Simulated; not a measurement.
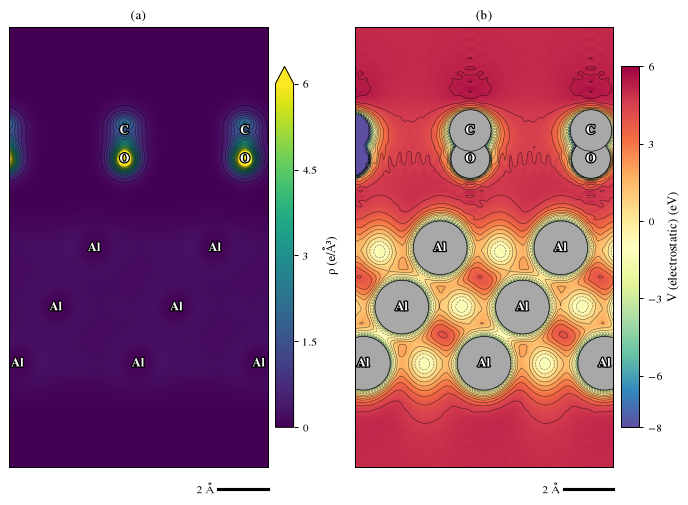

The picture shows: Ti₆Al₆CO (slab). (a) valence pseudo-density; (b) electrostatic potential (local pseudopotential plus Hartree) felt by an electron on the (100) plane of the calculation cell, a cut from vacuum to vacuum. Grey discs cover the atomic cores in the potential map.

A point of a scan over the structure, not its minimum; not relaxed (largest force 1.5 eV/Å); computed without spin polarisation; PAW files of the earlier set (soft_1).

Level of theory: DFT PBE+D3(BJ), scalar-relativistic, plane waves, PAW.

In a PAW calculation such maps are meaningful between the atoms, not at the nuclei.

The calculation's input:

```
crystal:
  lattice:
    - [5.5640821095, 0.0, 0.0]
    - [0.0, 4.8847198225, 0.0]
    - [0.0, 0.0, 23.7242850386]
  atoms:
    - { symbol: Ti, position: [0.0, 0.3243752816, 0.1686036057] }
    - { symbol: Ti, position: [0.5, 0.3243752816, 0.1686036057] }
    - { symbol: Al, position: [0.25, 0.8243752816, 0.1686036057] }
    - { symbol: Al, position: [0.75, 0.8243752816, 0.1686036057] }
    - { symbol: Ti, position: [0.0, 0.6397042922, 0.2654835152] }
    - { symbol: Ti, position: [0.5, 0.6397042922, 0.2654835152] }
    - { symbol: Al, position: [0.25, 0.1422936993, 0.2644467] }
    - { symbol: Al, position: [0.75, 0.1422936993, 0.2644467] }
    - { symbol: Ti, position: [0.0, 0.9635566543, 0.3586694966] }
    - { symbol: Ti, position: [0.5, 0.9635566543, 0.3586694966] }
    - { symbol: Al, position: [0.25, 0.4605914795, 0.3656289336] }
    - { symbol: Al, position: [0.75, 0.4605914795, 0.3656289336] }
    - { symbol: O, position: [0.25, 0.7105914795, 0.5173721787] }
    - { symbol: C, position: [0.25, 0.7105914795, 0.5658457153] }
basis:
  ecutwfc: 420
kpoints:
  mp_grid: { grid: [5, 6, 1] }
hamiltonian:
  xc: pbe
  pseudopotentials: { kind: paw, paw: { folder: soft_1 } }
  dispersion: d3bj
scf:
  occupations: { method: gaussian, width: 0.1 }
output:
  forces: true
  eigenvalues: true
  write_density: true
  write_potential: true
  elf: true
  volumetric_format: npy
efield:
  axis: 3
  dipole_correction: true
  ramp_width: 0.04
```

Run with:

```sh
dft run input.yaml --threads 4 --pin off --max-ram 12288MiB --backend cpu --events-out ev --progress --plain --runs-dir out
```

Read the bonding off the picture.

Answer. The plane passes through Al, O and C nuclei.
C–O (1.15 Å): ρ at the midpoint is about 4 e/Å³.
Al–Al (2.75 Å): the density is about 0.23 e/Å³ at the midpoint.
Al–Al (2.86 Å): ρ at the midpoint is about 0.22 e/Å³.
The density dies away to nearly zero in the vacuum.

Metal or insulator at this level of theory?

Answer. It is metallic or semimetallic at this level of theory: no gap opens.

The PBE+D3(BJ) single point behind this (14 atoms in its input) took 21 s on 4 threads of Arm Neoverse V2, with a peak memory of 1.4 GiB. The host was shared, and the program was a development build.
